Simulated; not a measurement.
# Si3N4 (P6_3/m):Sc_Si, thermodynamic levels from a 126-atom cell

Aim: at which Fermi levels does Sc_Si in Si3N4 (P6_3/m) change its charge? The model is a cell of 126 host atoms with 1 Si taken out and 1 Sc put in.

Calculated with an electronic-structure code; place-levels on PBEsol runs: charge-transition levels and formation energies with image-charge correction and potential alignment at the atomic sites; PAW set soft_1.

## 1. Set-up

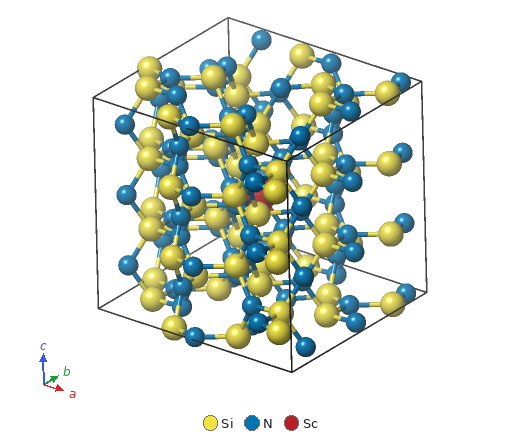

Start, viewed slightly off an axis; silicon yellow, nitrogen blue, scandium red. Some periodic images of atoms are drawn too.

The cell holds 126 atoms: 53 Si, 72 N and 1 Sc. Cell: a = 13.206 Å, b = 13.206 Å, c = 8.731 Å, α = 90.0°, β = 90.0°, γ = 120.0°. It derives from Si3N4 (space group P6_3/m). Nearest the centre at fractional (0.353, 0.473, 0.583): Sc44 at 0.00 Å, N62 at 1.73 Å, N113 at 1.74 Å, N71 at 1.74 Å, N67 at 1.74 Å, Si86 at 2.91 Å, Si2 at 2.91 Å, Si56 at 3.00 Å.

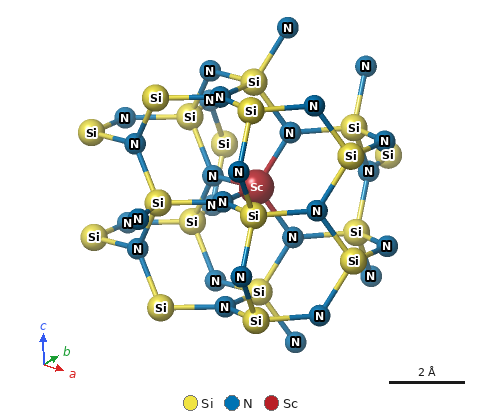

The atoms within 5 Å of the centre.

Known beforehand: the electronic dielectric constant, (4.29, 4.29, 4.37), and the static one, (8.29, 8.29, 8.25), from a response run on this crystal (DFPT, PBEsol) at that run's own cell.

The cell's shortest repeat is 8.7 Å.

## 2. Charge states

A transition level is the Fermi level at which two charge states cost the same, so each charge needs its own total energy, at its own relaxed structure.

Random displacements of about 0.05 Å break the site symmetry at the start, so that the relaxation can reach a distorted minimum if there is one. Forces are taken at one point at (¼, ¼, ¼). The cell holds 2 electrons more than the neutral one, with a uniform background that keeps it neutral on the whole. The electron count is odd, so at least one spin is unpaired; this run locks the moment at 1 μB.

The sampling was tested on the host first: at the k-points planned (1x1x1 shifted 0.25 0.25 0.25) its energy lies 0.000 eV an atom from the dense-mesh value, under the bound of 0.02 eV set for this test; that bounds the host's error, not the defect's.

One of the inputs; charge, spin and start change from state to state.

qm2_M1.relax/input.yaml reads:

```yaml
crystal:
  lattice:
    - [11.43668588, 6.60297367, 0.0]
    - [-11.43668588, 6.60297367, 0.0]
    - [0.0, 0.0, 8.73076733]
  atoms:
    - { symbol: Si, position: [0.01950046, 0.80655545, 0.25] }
    - { symbol: Si, position: [0.3528338, 0.47322211, 0.25] }
    - { symbol: Si, position: [0.68616713, 0.13988878, 0.25] }
    - { symbol: Si, position: [0.21294502, 0.01950046, 0.08333333] }
    - { symbol: Si, position: [0.54627835, 0.68616713, 0.08333333] }
    - { symbol: Si, position: [0.87961168, 0.3528338, 0.08333333] }
    - { symbol: Si, position: [0.13988878, 0.45372165, 0.08333333] }
    - { symbol: Si, position: [0.47322211, 0.12038832, 0.08333333] }
    - { symbol: Si, position: [0.80655545, 0.78705498, 0.08333333] }
    - { symbol: Si, position: [0.19344455, 0.21294502, 0.25] }
    - { symbol: Si, position: [0.52677789, 0.87961168, 0.25] }
    - { symbol: Si, position: [0.86011122, 0.54627835, 0.25] }
    - { symbol: Si, position: [0.12038832, 0.6471662, 0.25] }
    - { symbol: Si, position: [0.45372165, 0.31383287, 0.25] }
    - { symbol: Si, position: [0.78705498, 0.98049954, 0.25] }
    - { symbol: Si, position: [0.31383287, 0.86011122, 0.08333333] }
    - { symbol: Si, position: [0.6471662, 0.52677789, 0.08333333] }
    - { symbol: Si, position: [0.98049954, 0.19344455, 0.08333333] }
    - { symbol: "N", position: [0.0, 0.66666667, 0.25] }
    - { symbol: "N", position: [0.33333333, 0.33333333, 0.25] }
    - { symbol: "N", position: [0.66666667, 0.0, 0.25] }
    - { symbol: "N", position: [0.0, 0.33333333, 0.08333333] }
    - { symbol: "N", position: [0.33333333, 0.0, 0.08333333] }
    - { symbol: "N", position: [0.66666667, 0.66666667, 0.08333333] }
    - { symbol: "N", position: [0.21345843, 0.45653274, 0.25] }
    - { symbol: "N", position: [0.54679176, 0.12319941, 0.25] }
    - { symbol: "N", position: [0.8801251, 0.78986608, 0.25] }
    - { symbol: "N", position: [0.09025902, 0.8801251, 0.08333333] }
    - { symbol: "N", position: [0.42359235, 0.54679176, 0.08333333] }
    - { symbol: "N", position: [0.75692569, 0.21345843, 0.08333333] }
    - { symbol: "N", position: [0.12319941, 0.57640765, 0.08333333] }
    - { symbol: "N", position: [0.45653274, 0.24307431, 0.08333333] }
    - { symbol: "N", position: [0.78986608, 0.90974098, 0.08333333] }
    - { symbol: "N", position: [0.21013392, 0.09025902, 0.25] }
    - { symbol: "N", position: [0.54346726, 0.75692569, 0.25] }
    - { symbol: "N", position: [0.87680059, 0.42359235, 0.25] }
    - { symbol: "N", position: [0.1198749, 0.21013392, 0.08333333] }
    - { symbol: "N", position: [0.45320824, 0.87680059, 0.08333333] }
    - { symbol: "N", position: [0.78654157, 0.54346726, 0.08333333] }
    - { symbol: "N", position: [0.24307431, 0.78654157, 0.25] }
    - { symbol: "N", position: [0.57640765, 0.45320824, 0.25] }
    - { symbol: "N", position: [0.90974098, 0.1198749, 0.25] }
    - { symbol: Si, position: [0.01950046, 0.80655545, 0.58333333] }
    - { symbol: Sc, position: [0.3528338, 0.47322211, 0.58333333], spin: 1.0 }
    - { symbol: Si, position: [0.68616713, 0.13988878, 0.58333333] }
    - { symbol: Si, position: [0.21294502, 0.01950046, 0.41666667] }
    - { symbol: Si, position: [0.54627835, 0.68616713, 0.41666667] }
    - { symbol: Si, position: [0.87961168, 0.3528338, 0.41666667] }
    - { symbol: Si, position: [0.13988878, 0.45372165, 0.41666667] }
    - { symbol: Si, position: [0.47322211, 0.12038832, 0.41666667] }
    - { symbol: Si, position: [0.80655545, 0.78705498, 0.41666667] }
    - { symbol: Si, position: [0.19344455, 0.21294502, 0.58333333] }
    - { symbol: Si, position: [0.52677789, 0.87961168, 0.58333333] }
    - { symbol: Si, position: [0.86011122, 0.54627835, 0.58333333] }
    - { symbol: Si, position: [0.12038832, 0.6471662, 0.58333333] }
    - { symbol: Si, position: [0.45372165, 0.31383287, 0.58333333] }
    - { symbol: Si, position: [0.78705498, 0.98049954, 0.58333333] }
    - { symbol: Si, position: [0.31383287, 0.86011122, 0.41666667] }
    - { symbol: Si, position: [0.6471662, 0.52677789, 0.41666667] }
    - { symbol: Si, position: [0.98049954, 0.19344455, 0.41666667] }
    - { symbol: "N", position: [0.0, 0.66666667, 0.58333333] }
    - { symbol: "N", position: [0.33333333, 0.33333333, 0.58333333] }
    - { symbol: "N", position: [0.66666667, 0.0, 0.58333333] }
    - { symbol: "N", position: [0.0, 0.33333333, 0.41666667] }
    - { symbol: "N", position: [0.33333333, 0.0, 0.41666667] }
    - { symbol: "N", position: [0.66666667, 0.66666667, 0.41666667] }
    - { symbol: "N", position: [0.21345843, 0.45653274, 0.58333333] }
    - { symbol: "N", position: [0.54679176, 0.12319941, 0.58333333] }
    - { symbol: "N", position: [0.8801251, 0.78986608, 0.58333333] }
    - { symbol: "N", position: [0.09025902, 0.8801251, 0.41666667] }
    - { symbol: "N", position: [0.42359235, 0.54679176, 0.41666667] }
    - { symbol: "N", position: [0.75692569, 0.21345843, 0.41666667] }
    - { symbol: "N", position: [0.12319941, 0.57640765, 0.41666667] }
    - { symbol: "N", position: [0.45653274, 0.24307431, 0.41666667] }
    - { symbol: "N", position: [0.78986608, 0.90974098, 0.41666667] }
    - { symbol: "N", position: [0.21013392, 0.09025902, 0.58333333] }
    - { symbol: "N", position: [0.54346726, 0.75692569, 0.58333333] }
    - { symbol: "N", position: [0.87680059, 0.42359235, 0.58333333] }
    - { symbol: "N", position: [0.1198749, 0.21013392, 0.41666667] }
    - { symbol: "N", position: [0.45320824, 0.87680059, 0.41666667] }
    - { symbol: "N", position: [0.78654157, 0.54346726, 0.41666667] }
    - { symbol: "N", position: [0.24307431, 0.78654157, 0.58333333] }
    - { symbol: "N", position: [0.57640765, 0.45320824, 0.58333333] }
    - { symbol: "N", position: [0.90974098, 0.1198749, 0.58333333] }
    - { symbol: Si, position: [0.01950046, 0.80655545, 0.91666667] }
    - { symbol: Si, position: [0.3528338, 0.47322211, 0.91666667] }
    - { symbol: Si, position: [0.68616713, 0.13988878, 0.91666667] }
    - { symbol: Si, position: [0.21294502, 0.01950046, 0.75] }
    - { symbol: Si, position: [0.54627835, 0.68616713, 0.75] }
    - { symbol: Si, position: [0.87961168, 0.3528338, 0.75] }
    - { symbol: Si, position: [0.13988878, 0.45372165, 0.75] }
    - { symbol: Si, position: [0.47322211, 0.12038832, 0.75] }
    - { symbol: Si, position: [0.80655545, 0.78705498, 0.75] }
    - { symbol: Si, position: [0.19344455, 0.21294502, 0.91666667] }
    - { symbol: Si, position: [0.52677789, 0.87961168, 0.91666667] }
    - { symbol: Si, position: [0.86011122, 0.54627835, 0.91666667] }
    - { symbol: Si, position: [0.12038832, 0.6471662, 0.91666667] }
    - { symbol: Si, position: [0.45372165, 0.31383287, 0.91666667] }
    - { symbol: Si, position: [0.78705498, 0.98049954, 0.91666667] }
    - { symbol: Si, position: [0.31383287, 0.86011122, 0.75] }
    - { symbol: Si, position: [0.6471662, 0.52677789, 0.75] }
    - { symbol: Si, position: [0.98049954, 0.19344455, 0.75] }
    - { symbol: "N", position: [0.0, 0.66666667, 0.91666667] }
    - { symbol: "N", position: [0.33333333, 0.33333333, 0.91666667] }
    - { symbol: "N", position: [0.66666667, 0.0, 0.91666667] }
    - { symbol: "N", position: [0.0, 0.33333333, 0.75] }
    - { symbol: "N", position: [0.33333333, 0.0, 0.75] }
    - { symbol: "N", position: [0.66666667, 0.66666667, 0.75] }
    - { symbol: "N", position: [0.21345843, 0.45653274, 0.91666667] }
    - { symbol: "N", position: [0.54679176, 0.12319941, 0.91666667] }
    - { symbol: "N", position: [0.8801251, 0.78986608, 0.91666667] }
    - { symbol: "N", position: [0.09025902, 0.8801251, 0.75] }
    - { symbol: "N", position: [0.42359235, 0.54679176, 0.75] }
    - { symbol: "N", position: [0.75692569, 0.21345843, 0.75] }
    - { symbol: "N", position: [0.12319941, 0.57640765, 0.75] }
    - { symbol: "N", position: [0.45653274, 0.24307431, 0.75] }
    - { symbol: "N", position: [0.78986608, 0.90974098, 0.75] }
    - { symbol: "N", position: [0.21013392, 0.09025902, 0.91666667] }
    - { symbol: "N", position: [0.54346726, 0.75692569, 0.91666667] }
    - { symbol: "N", position: [0.87680059, 0.42359235, 0.91666667] }
    - { symbol: "N", position: [0.1198749, 0.21013392, 0.75] }
    - { symbol: "N", position: [0.45320824, 0.87680059, 0.75] }
    - { symbol: "N", position: [0.78654157, 0.54346726, 0.75] }
    - { symbol: "N", position: [0.24307431, 0.78654157, 0.91666667] }
    - { symbol: "N", position: [0.57640765, 0.45320824, 0.91666667] }
    - { symbol: "N", position: [0.90974098, 0.1198749, 0.91666667] }
  host:
    repeats: [1, 1, 3]
    atoms:
      - { symbol: Si, position: [0.01950046, 0.80655545, 0.75] }
      - { symbol: Si, position: [0.3528338, 0.47322211, 0.75] }
      # ... 40 more atoms of the perfect host
total_charge: -2
basis:
  ecutwfc: 420
  xc_grid: 2
hamiltonian:
  xc: pbesol
  pseudopotentials: { kind: paw, paw: { folder: soft_1 }, xc_functional: pbe }
kpoints:
  mp_grid: { grid: [1, 1, 1], shift: [0.25, 0.25, 0.25] }
magnetization:
  spin_polarized: true
  initial_magnetization: 1
  spin_locking: { lock_magnetization: hard }
scf:
  occupations: { method: fixed }
  max_iter: 100
output:
  forces: true
  charged_corrections:
    epsilon: [4.29, 4.29, 4.37]
    static_epsilon: [8.29, 8.29, 8.25]
    defect_position: [0.352834, 0.473222, 0.583333]
relax:
  f_tol: 0.02
  max_steps: 80
  random_displacement: { amplitude: 0.05, seed: 2225 }
checkpoint:
  write: "../qm2_M1.relax.run"
  compress: false
  write_wavefunctions: true
  write_every: 100000
```

The run is started by

```
dft run input.yaml --threads 8 --pin off --max-ram 15073MiB --backend cpu --events-out ev --progress --plain --runs-dir out
```

Defect states can disperse in a cell of this size, so the energy is taken again at a 2×2×2 shifted mesh, on the relaxed structure.

The run of this state that the levels use, under PBEsol:

qm2_M1.point/input.yaml reads:

```yaml
crystal:
  checkpoint: "../qm2_M1.relax.run"
  host: checkpoint
total_charge: -2
basis:
  ecutwfc: 420
  xc_grid: 2
hamiltonian:
  xc: pbesol
  pseudopotentials: { kind: paw, paw: { folder: soft_1 }, xc_functional: pbe }
kpoints:
  mp_grid: { grid: [2, 2, 2], shift: [0.5, 0.5, 0.5] }
magnetization:
  spin_polarized: true
  initial_magnetization: 1
  spin_locking: { lock_magnetization: hard }
scf:
  occupations: { method: fermi_dirac, width: 0.01 }
  max_iter: 100
output:
  forces: true
  eigenvalues: true
  charged_corrections:
    epsilon: [4.29, 4.29, 4.37]
    static_epsilon: [8.29, 8.29, 8.25]
    defect_position: [0.352834, 0.473222, 0.583333]
  eigenstates: { localisation: true }
  populations: true
  efg: {}
  band_densities: [{ bands: [v1, v1] }, { bands: [c1, c1] }]
  write_density: true
  write_potential: true
  volumetric_format: npy
checkpoint:
  read: "../qm2_M1.relax.run"
  write: "../qm2_M1.point.run"
  compress: false
  write_wavefunctions: false
  write_every: 100000
```

Relaxations under PBEsol at one point at (¼, ¼, ¼); times on 8 threads of Arm Neoverse V2, shared host:

| charge | moment (μB) | occupations | outcome | steps | largest displacement against the far atoms (Å) | time |
| --- | --- | --- | --- | --- | --- | --- |
| −2 | 1 | fixed | converged | 12 | 0.32 | 4.7 min |
| −1 | 0 | fixed | converged | 7 | 0.27 | 86 s |

Single points under PBEsol at a 2×2×2 shifted mesh; times on 8 threads of Arm Neoverse V2, shared host:

| charge | moment (μB) | occupations | outcome | time |
| --- | --- | --- | --- | --- |
| −2 | 1 | fermi-dirac | converged | 3.3 min |
| −1 | 0 | fermi-dirac | converged | 96 s |

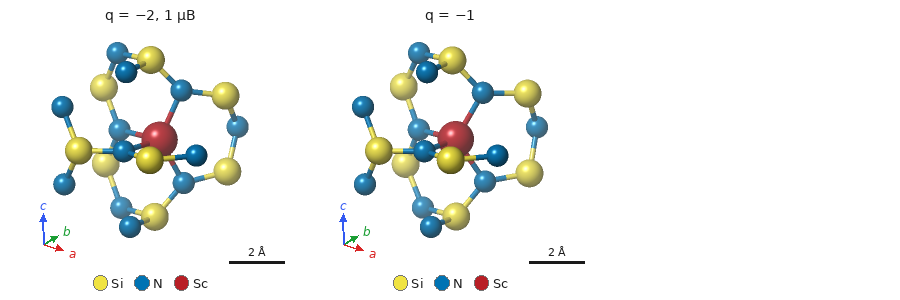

The structures near the centre after relaxation with PBEsol, by charge.

Distances (Å) from Sc44 to the nearest atoms after relaxation with PBEsol:

| charge | moment (μB) | 1. | 2. | 3. | 4. | 5. | 6. |
| --- | --- | --- | --- | --- | --- | --- | --- |
| −2 | 1 | N 1.97 | N 1.97 | N 2.02 | N 2.10 | N 2.73 | Si 2.90 |
| −1 | 0 | N 1.97 | N 1.97 | N 1.98 | N 2.00 | N 2.91 | Si 2.94 |

(Continued in part 2 of 2.)

[Logs are printed without paths, hosts, clocks, repeated set-up lines and the standing remarks that a program may print on its own settings, such as how far it seeks lower states.]

[Hosts, paths, dates, database ids (printed as entryN), source tags and the programs' standing remarks are cut or masked in the printed files.]

[Where a table of states has a column of steps, it counts the stored structures, which are thinned; the runs took as many ionic steps or more.]

[A defect's name tells the site on which it was built; relaxed atoms can leave that site.]

[For some hosts the program warned that the k-mesh of the response run may be too coarse for force constants and the static dielectric constant; such warnings are not shown here.]
